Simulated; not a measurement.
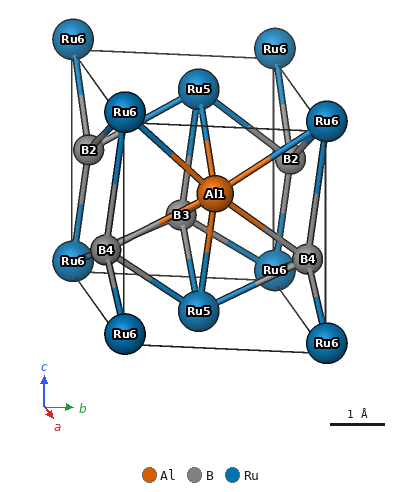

Figure 1. The structure (ball-and-stick view of the cell of the calculation, seen at an oblique angle; atoms are numbered from 1 in the order of the input).

## AlRu₂B₃: single-point calculation

- system: AlRu₂B₃ (6 atoms in the cell)
- method: DFT, PBE, dispersion d3bj, plane waves, PAW, no spin polarisation

The structure derives from a Materials Project entry. Figures and captions count atoms from 1; the log counts them from 0 in places.

## Input file
```yaml
crystal:
  lattice:
    - [-2.8669013796, -2.8669013796, 0.0]
    - [-2.7963990258, 2.7963990258, 0.0]
    - [1.4334506898, 1.4334506898, -3.7168036477]
  atoms:
    - { symbol: Al, position: [0.8201571972, 0.5, 0.6403143944] }
    - { symbol: B, position: [0.3278135752, 0.0, 0.6556271504] }
    - { symbol: B, position: [0.1646188261, 0.5, 0.3292376521] }
    - { symbol: B, position: [0.6561853644, 0.0, 0.3123707287] }
    - { symbol: Ru, position: [0.5035770004, 0.5, 0.0071540008] }
    - { symbol: Ru, position: [0.0276480368, 0.0, 0.0552960735] }
basis:
  ecutwfc: 420
kpoints:
  mp_grid: { grid: [10, 8, 10] }
hamiltonian:
  xc: pbe
  dispersion: d3bj
scf:
  occupations: { method: gaussian, width: 0.1 }
  mixing: { algorithm: msr1, beta: 0.5 }
  eigensolver: { kind: davidson }
output:
  forces: true
  eigenvalues: true
  stress: true
```

Run on 1 thread of Arm Neoverse V1, 24 GiB of memory available, shared host.

Command:
```bash
dft run input.yaml --threads 1 --pin off --max-ram 2560MiB --backend cpu --events-out ev --progress --plain --runs-dir out
```

## Output
```
Engine: dft, aarch64-unknown-linux-gnu
Pseudopotentials: kind: paw
Pseudopotential: Al, paw, valence charge 3, recommended cutoff 420 eV (normal), Al.paw
Pseudopotential: B, paw, valence charge 3, recommended cutoff 420 eV (normal), B.paw
Pseudopotential: Ru, paw, valence charge 16, recommended cutoff 420 eV (normal), Ru.paw
Functional definition: PBE
  parameter kappa = 0.804
  parameter beta = 0.06672455060314922
  exchange = pbe_x(kappa = kappa, mu = beta*pi^2/3)
  correlation = pbe_c(beta = beta)
Crystal: 6 atoms, lattice volume = 59.595 Å³
Basis set: ecut = 420 eV, 1151 PW (Γ), exchange–correlation on 60×54×60 points (8 copies of the dense FFT grid, shifted against one another)
Bands: 28, of which v1, the nominal top of the filled ones, is band 22 counted from 1 (21 counted from 0)
Symmetry: 4 space group operations
Space group: Amm2 (ITA 38), of the structure as read, at distance tolerance 3.9e-5 Å
k-points: 155 of 800 (time reversal used)
Non-local potential: Al, projectors of the file, l = 0: 2, l = 1: 2, l = 2: 1
Non-local potential: B, projectors of the file, l = 0: 2, l = 1: 2, l = 2: 1
Non-local potential: Ru, projectors of the file, l = 0: 3, l = 1: 2, l = 2: 2, l = 3: 1
PAW form: soft (Blöchl's): semilocal exchange-correlation on the pseudo side does not see the compensation charge
PAW one-centre angular grid: Al, 110 points (default); XC on 64 Gauss nodes
PAW one-centre angular grid: B, 110 points (default); XC on 64 Gauss nodes
PAW one-centre angular grid: Ru, 590 points (default); XC on 64 Gauss nodes
Initial density: superposition of atomic densities (neutral atoms: chi_scale 0, normalization atom), corrected by the library's trained network
Initial wavefunctions: pseudopotential atomic-orbital guess
Functional: x = pbe(κ = 0.804, μ = 0.2195149727645171), c = pbe(β = 0.06672455060314922)
SCF iter   1: F=—  HF=-12764.702938 eV  |F-HF|=—  |Δ(HF+E_count)|=         —  Δρ=9.07e-3  dr2=6.10e-2  ethr=1.77e-3  ⟨swp⟩=5.1  Hψ=17813  notcnv=0
preconditioner: auto → Kerker (q_TF=auto, 2.594 Å⁻¹)  [metal: Δε(μ)=0.060 eV  Ē_g=7.582 eV  σ=0.100 eV  W_gap=0.31  n_scr=20 (ndim 8)  ℏωp=25.5 eV  f_vac=0.000  D(μ)=0.12/eV (n_scr^D=0)]
SCF iter   2: F=—  HF=-12764.693469 eV  |F-HF|=—  |Δ(HF+E_count)|=   9.47e-3  Δρ=4.91e-3  dr2=1.27e-2  ethr=1.39e-4  ⟨swp⟩=2.3  Hψ=8092  notcnv=0  defer=17
SCF iter   3: F=—  HF=-12764.691158 eV  |F-HF|=—  |Δ(HF+E_count)|=   2.31e-3  Δρ=2.20e-3  dr2=4.43e-3  ethr=2.89e-5  ⟨swp⟩=3.1  Hψ=8674  notcnv=0  defer=10
SCF iter   4: F=—  HF=-12764.690342 eV  |F-HF|=—  |Δ(HF+E_count)|=   8.16e-4  Δρ=8.51e-4  dr2=5.43e-4  ethr=1.01e-5  ⟨swp⟩=3.1  Hψ=8513  notcnv=0  defer=7
iter 5 solved again at ethr=9.12e-8 eV; its pass at ethr=1.23e-6 eV (dr2=4.01e-5 eV) is discarded
SCF iter   5: F=—  HF=-12764.690265 eV  |F-HF|=—  |Δ(HF+E_count)|=   7.76e-5  Δρ=3.18e-4  dr2=4.15e-5  ethr=9.12e-8  ⟨swp⟩=3.0  Hψ=17017  notcnv=0
SCF iter   6: F=—  HF=-12764.690253 eV  |F-HF|=—  |Δ(HF+E_count)|=   1.11e-5  Δρ=5.75e-5  dr2=1.77e-6  ethr=9.12e-8  ⟨swp⟩=3.0  Hψ=8127  notcnv=0
SCF iter   7: F=—  HF=-12764.690253 eV  |F-HF|=—  |Δ(HF+E_count)|=   4.08e-8  Δρ=1.48e-5  dr2=1.40e-7  ethr=4.02e-9  ⟨swp⟩=3.6  Hψ=9916  notcnv=0
SCF iter   8: F=-12764.690253 eV  HF=-12764.690253 eV  |F-HF|=2.35e-9  |Δ(HF+E_count)|=   1.44e-8  Δρ=3.64e-6  dr2=5.06e-9  ethr=3.17e-10  ⟨swp⟩=3.0  Hψ=8588  notcnv=0
the search or the solves at the SCF's close seem to have found levels that the self-consistency loop had missed (the run counts 1). By its estimate they hold under 1e-12 electrons; where the run keeps them, the occupations were computed again with them
SCF 1 converged in 8 iterations: F = -12764.690253 eV  dr2 = 5.06e-9
  Residual-converged pass: ⟨swp⟩=3.0  Hψ=10165  notcnv=0  max |occ|·‖R‖ = 6.5e-6 eV (tolerance 6.7e-6 eV)  dr2=5.30e-9  dr2_onsite=9.52e-10  max |Δocc| = 3.6e-7
  greatest PAW one-centre occupation: 0.998 electrons in one spin orbital (limit 2), on the Ru atom at site 5 (counted from 0), in its partial waves of l = 0
```

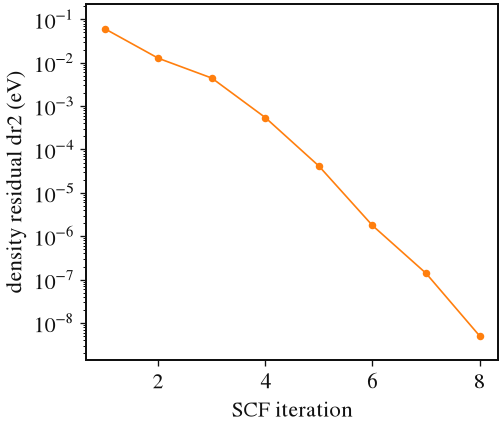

Figure 2. Convergence of the self-consistent field: density residual dr2 against the SCF iteration. The residual falls at every step.

```
SCF converged after 8 iterations
Free energy (F): -12764.690253 eV
Harris-Foulkes:  -12764.690253 eV  (|F-HF|=2.35e-9)
Internal energy: -12764.689416 eV  (E = F + TS)
E sigma→0 (E₀):  -12764.689835 eV
Entropy (-TS):   -0.000837 eV (-0.140 meV/atom)
Fermi energy:    16.914546 eV
--- Per-component energies (eV) ---
  E_band       = -199.015691
  E_kinetic    = 1193.927598
  E_local      = -3648.575136  (includes V_loc(G=0)·N_el)
  E_nonlocal   = 730.476245
  E_hartree    = 1301.820924
  E_xc         = -518.575690
  E_vxc        = -623.898573  (∫ρ·V_xc dr)
  E_paw        = -7624.441664  (= ΣΔE_a)
  E_vpaw       = -454.588748  (= ΣTr[D̂ρ^β])
  E_aug_tail   = -0.000357  (compensation charges beyond the density's cutoff)
  E_ewald      = -4196.961134
  E_disp       = -2.360203  (pairwise vdW)
  E_smearing   = -0.000837  (= −TS)
  E_closure    = -0.000000  (closes the sum)
  Σ components = -12764.690253   (vs F -12764.690253, Δ=0.00e0)
--- Forces (eV/Å), atoms counted from 1 ---
  atom   1  Al     0.00000000    -0.00000000    -0.02196896
  atom   2  B      0.00000000    -0.00000000     0.00662700
  atom   3  B     -0.00000000    -0.00000000     0.00380007
  atom   4  B     -0.00000000    -0.00000000     0.00112621
  atom   5  Ru     0.00000000     0.00000000     0.00420999
  atom   6  Ru     0.00000000     0.00000000     0.00610133
  max |Σ_I F_I| component: 1.04e-4 eV/Å
--- Stress (GPa, compression-positive) ---
       -6.532403       0.067107       0.000000
        0.067107      -6.532403      -0.000000
        0.000000       0.000000      -6.458619
  P = ⅓ Tr σ = -6.5078 GPa (-65.078 kbar)
--- Band table (eV; the first three rows and the last of 155) ---
  k-point 0: bands = ["-56.2370", "-56.1742", "-26.4550", "-26.4501", "-26.2260", "-26.1572", "-26.1372", "-26.1127", "4.1045", "8.2826", "10.0149", "10.0365", "11.8609", "12.2485", "12.9049", "12.9429", "13.7223", "14.0445", "14.1005", "15.3855", "16.2802", "16.8172", "17.7485", "19.6125", "19.8480", "19.9909", "21.3276", "21.4002"]
  k-point 1: bands = ["-56.2370", "-56.1742", "-26.4548", "-26.4503", "-26.2271", "-26.1573", "-26.1373", "-26.1128", "4.2146", "8.2843", "9.8259", "10.1301", "11.4601", "12.2310", "12.6228", "13.4064", "14.1278", "14.1672", "14.1769", "15.3710", "16.2616", "16.3935", "17.7512", "19.1224", "20.0890", "20.1222", "20.9956", "21.1655"]
  k-point 2: bands = ["-56.2369", "-56.1743", "-26.4543", "-26.4508", "-26.2300", "-26.1577", "-26.1374", "-26.1131", "4.5378", "8.2719", "9.3193", "10.4062", "10.8899", "12.1857", "12.3616", "13.9895", "14.3488", "14.4438", "14.7261", "15.5117", "15.5694", "16.1953", "17.7579", "18.3104", "19.9192", "20.1821", "20.4408", "21.5914"]
  k-point 154: bands = ["-56.2100", "-56.2003", "-26.5069", "-26.4930", "-26.2175", "-26.1262", "-26.1199", "-26.1095", "8.0005", "8.0315", "8.5472", "9.1884", "11.0919", "11.6025", "12.8235", "12.9415", "13.5293", "13.7273", "14.0243", "14.0567", "15.4312", "15.6574", "17.7165", "18.0135", "20.8814", "21.1855", "21.3639", "21.5250"]
```

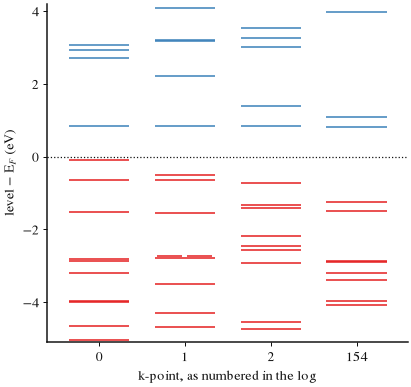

Figure 3. Kohn–Sham levels near the Fermi level (dotted) at the few k-points that the log prints; levels within 0.02 eV of each other stand side by side. Among these points the highest filled and lowest empty levels are 0.90 eV apart; the gap on the full mesh, 0.04 eV, has an edge at a point that isn't printed.

## Results in brief

| quantity | value |
| --- | --- |
| outcome | converged |
| space group (tolerance 0.01 Å) | Amm2 (38) |
| electrons treated | 44 |
| free energy | −12764.6903 eV |
| Fermi energy | 16.915 eV |
| gap on the k-point mesh | 0.04 eV |
| pressure | −6.51 GPa |
| largest force (length of the vector) | 0.022 eV/Å |
| wall time | 40 s |
| peak memory | 0.48 GiB |

## Notes

Settings chosen away from the usual ones: scf.mixing.algorithm set to msr1; scf.mixing.beta set to 0.5; scf.eigensolver.kind set to davidson; hamiltonian.dispersion set to d3bj. The cell is under a tension of 6.5 GPa at this level, so it is not at its equilibrium volume.
